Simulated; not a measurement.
# Absorption coefficient of SnS

SnS (space group Pnma, No. 62), a = 11.200 Å, b = 3.987 Å and c = 4.334 Å. The run used PBE, for independent particles, on a mesh of 2 × 6 × 6 k-points, with Gaussian lines of 0.25 eV full width. The curve follows from the dielectric function for the field along the crystal's 11.20 Å period.

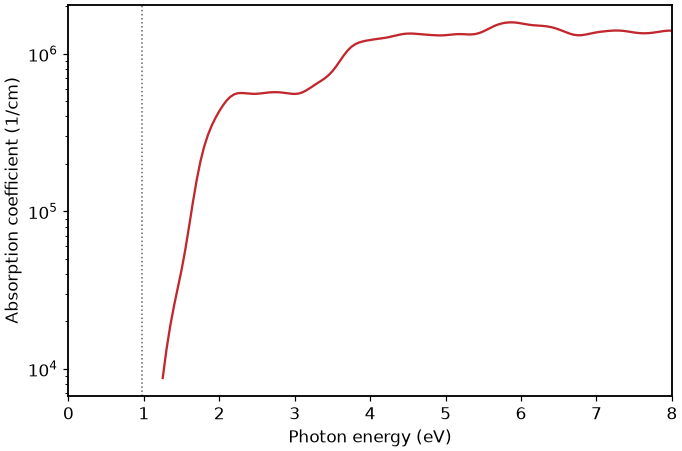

The dotted line marks the smallest vertical gap on the mesh, 0.98 eV. The absorption curve is drawn from 1.2 eV on, since nearer the gap the width of the lines shapes it. At 2.0 eV the coefficient is 430000 per cm, so the intensity falls to 1/e within 23.1 nm.

Small bumps, above all near the onset, can be left over from the k-mesh. Local fields are left out. PBE as a rule gives too small a gap, so direct absorption probably starts at a higher energy in the real crystal. Spin–orbit coupling, sizeable for Sn, isn't included.

Values given without a source come from calculations.

Cost of the run (SCF and optical response, PBE, SnS, 8 atoms, k-mesh 2×6×5, cutoff 420 eV, dense mesh 2×6×6): 94 s of wall time on 4 threads of Arm Neoverse V2, shared host.
